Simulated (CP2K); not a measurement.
# AM1 run of C3H4 (cyclopropene)

Aim: the vertical electron affinity of C3H4 (cyclopropene) at AM1, from 2 runs. 

The calculation is run with CP2K 2026.2.

3 further runs of the same task are left out: 2 that didn't finish, 1 set aside as unsound or not needed.

**Experimental background.**

NIST CCCBDB quotes, for the gas: dipole moment 0.45 D.

The results are compared with them further down.

## Step 1: The system as given

The species is C3H4 (7 atoms), meant as a singlet with charge 0. As SMILES, `C1=CC1`. The coordinates come from a PBE0-D4/def2-TZVP relaxation.

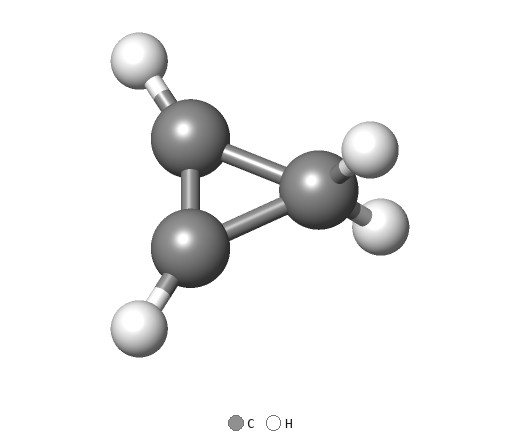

Viewed from a chosen angle; carbon grey, hydrogen white.

## Step 2: A single-point energy at AM1

Contents of molecule.xyz:

```xyz
7

C     -0.752090    -0.248530    -0.376670
C      0.214970     0.558440    -0.641260
C      0.341100    -0.196810     0.646440
H     -1.695090    -0.691520    -0.647080
H      0.670660     1.282600    -1.294370
H      0.170440     0.318020     1.592540
H      1.050010    -1.022200     0.720390
```

Contents of run.inp:

```
&GLOBAL
   PROJECT_NAME run
   RUN_TYPE ENERGY
   PRINT_LEVEL MEDIUM
&END

&FORCE_EVAL
   METHOD QUICKSTEP
   &DFT
      CHARGE 0
      MULTIPLICITY 1
      &QS
         METHOD AM1
         EPS_DEFAULT 1.0E-10
         &SE
            &COULOMB
               CUTOFF [angstrom] 50
               RC_RANGE [angstrom] 0
            &END
            &EXCHANGE
               CUTOFF [angstrom] 50
               RC_RANGE [angstrom] 0
            &END
         &END
      &END
      # cluster boundary conditions
      &POISSON
         PERIODIC NONE
         POISSON_SOLVER ANALYTIC
      &END
      # SCF settings
      &SCF
         SCF_GUESS ATOMIC
         EPS_SCF 1.0E-06
         MAX_SCF 40
         &OT ON
            MINIMIZER CG
            PRECONDITIONER FULL_ALL
         &END
         &OUTER_SCF
            EPS_SCF 1.0E-06
            MAX_SCF 8
         &END
      &END
      &PRINT
         &MOMENTS
            PERIODIC F
            REFERENCE COM
            MAX_MOMENT 1
         &END
         &MO_CUBES
            NLUMO 3
            NHOMO -1
            WRITE_CUBE F
         &END
         &HIRSHFELD OFF
         &END
      &END
   &END
   # atoms, cell and kinds
   &SUBSYS
      &CELL
         ABC [angstrom] 18.7 18.3 18.9
         PERIODIC NONE
      &END
      &TOPOLOGY
         COORD_FILE_NAME molecule.xyz
         COORD_FILE_FORMAT XYZ
         &CENTER_COORDINATES
         &END
      &END
   &END
&END
```

On the command line:

```bash
$ OMP_NUM_THREADS=1 cp2k.psmp -i run.inp > run.out 2>&1
```

The program printed:

```text
CP2K| version string:                                       CP2K version 2026.2
[...]
 GLOBAL| Method name                                                        CP2K
[...]
 GLOBAL| Run type                                                         ENERGY
[...]
                             - Atoms:                                          7
[...]
                             - Spherical basis functions:                     16
[...]
 Number of electrons:                                                         16
[...]
     1 OT CG       0.15E+00    0.0     0.51575358       -11.9241288156 -1.19E+01
[...]
     7 OT CG       0.42E+00    0.0     0.00000037       -16.0227364936 -9.13E-11
  *** SCF run converged in     7 steps ***
  Core-core repulsion energy [eV]:                            763.72851708693429
  Core Hamiltonian energy [eV]:                              -670.71615295119545
  Two-electron integral energy [eV]:                        -1058.02639458983413
  Electronic energy [eV]:                                   -1199.72935024611252
  Total energy [eV]:                                         -436.00083315917823
  Atomic reference energy [eV]:                               439.30198907930452
  Heat of formation [kcal/mol]:                                76.12647002811457
[...]
 SE_DIPOLE| Moment [Debye]          0.17408506      -0.10044911       0.32991281
 SE_DIPOLE| Derivative [a.u.]       0.00000000       0.00000000       0.00000000
 *** WARNING in qs_scf_post_se.F:140 :: Printing of MO cube files not ***
 *** implemented for Semi-Empirical method.                           ***
 ENERGY| Total FORCE_EVAL ( QS ) energy [hartree]            -16.022736493577060
[...]
```

Wall time 0.56 s (1 thread of Arm Neoverse V2, shared host).

## Step 3: The doublet anion

molecule.xyz is that of step 2.

Contents of job.inp:

```
&FORCE_EVAL
  METHOD QUICKSTEP
  &DFT
    CHARGE -1
    MULTIPLICITY 2
    UNRESTRICTED_KOHN_SHAM T
    &QS
      METHOD AM1
      EPS_DEFAULT 1.0E-10
      &SE
        &COULOMB
          CUTOFF [angstrom] 50
          RC_RANGE [angstrom] 0
        &END COULOMB
        &EXCHANGE
          CUTOFF [angstrom] 50
          RC_RANGE [angstrom] 0
        &END EXCHANGE
      &END SE
    &END QS
    &POISSON
      PERIODIC NONE
      POISSON_SOLVER ANALYTIC
    &END POISSON
    &SCF
      SCF_GUESS ATOMIC
      EPS_SCF 1.0E-06
      MAX_SCF 40
      &OT
        MINIMIZER CG
        PRECONDITIONER FULL_ALL
      &END OT
      &OUTER_SCF
        EPS_SCF 1.0E-06
        MAX_SCF 8
      &END OUTER_SCF
    &END SCF
    &PRINT
      &MOMENTS
        PERIODIC F
        REFERENCE COM
        MAX_MOMENT 1
      &END MOMENTS
      &MO_CUBES
        NLUMO 3
        NHOMO -1
        WRITE_CUBE F
      &END MO_CUBES
      &HIRSHFELD OFF
      &END HIRSHFELD
    &END PRINT
  &END DFT
  &SUBSYS
    &CELL
      ABC 18.7 18.3 18.9
      PERIODIC NONE
    &END CELL
    &TOPOLOGY
      COORD_FILE_NAME molecule.xyz
      COORD_FILE_FORMAT XYZ
      &CENTER_COORDINATES
      &END CENTER_COORDINATES
    &END TOPOLOGY
  &END SUBSYS
&END FORCE_EVAL
&GLOBAL
  PROJECT_NAME job
  RUN_TYPE ENERGY
  PRINT_LEVEL MEDIUM
&END GLOBAL
```

On the command line:

```bash
$ OMP_NUM_THREADS=1 cp2k.psmp -i job.inp > job.out 2>&1
```

The program printed:

```text
CP2K| version string:                                       CP2K version 2026.2
[...]
 GLOBAL| Method name                                                        CP2K
[...]
 GLOBAL| Run type                                                         ENERGY
[...]
                             - Atoms:                                          7
[...]
                             - Spherical basis functions:                     16
[...]
 Number of electrons:                                                          9
[...]
     1 OT CG       0.15E+00    0.0     0.25422810       -12.0598373216 -1.21E+01
[...]
     9 OT CG       0.98E+00    0.0     0.00000034       -15.9930595309 -1.75E-10
  *** SCF run converged in     9 steps ***
  Core-core repulsion energy [eV]:                            763.72851708693429
  Core Hamiltonian energy [eV]:                              -697.97582338304096
  Two-electron integral energy [eV]:                        -1001.89195128096947
  Electronic energy [eV]:                                   -1198.92179902352564
  Total energy [eV]:                                         -435.19328193659140
  Atomic reference energy [eV]:                               439.30198907930452
  Heat of formation [kcal/mol]:                                94.74904509875040
[...]
 SE_DIPOLE| Moment [Debye]         -0.39257839       0.22650957      -0.74402390
 SE_DIPOLE| Derivative [a.u.]       0.00000000       0.00000000       0.00000000
 *** WARNING in qs_scf_post_se.F:140 :: Printing of MO cube files not ***
 *** implemented for Semi-Empirical method.                           ***
 ENERGY| Total FORCE_EVAL ( QS ) energy [hartree]            -15.993059530918938
[...]
```

Run time: 0.92 s. Hardware: 1 thread of Arm Neoverse V2, shared host.

## Step 4: Outcome

Level: AM1.

| quantity | value |
| --- | --- |
| singlet C3H4: total energy | -16.02274 Eh |
| singlet C3H4: dipole moment | 0.39 D |
| singlet C3H4: heat of formation | 76.1 kcal/mol |
| doublet anion: total energy | -15.99306 Eh |
| doublet anion: heat of formation | 94.7 kcal/mol |
| vertical electron affinity (to the doublet anion) | -0.808 eV |

What this shows: The anion lies 0.81 eV (77.9 kJ/mol) above the neutral: the electron isn't bound at this level. The measured dipole moment is 0.45 D (NIST CCCBDB); the computed value is 0.06 D (14 %) too low.
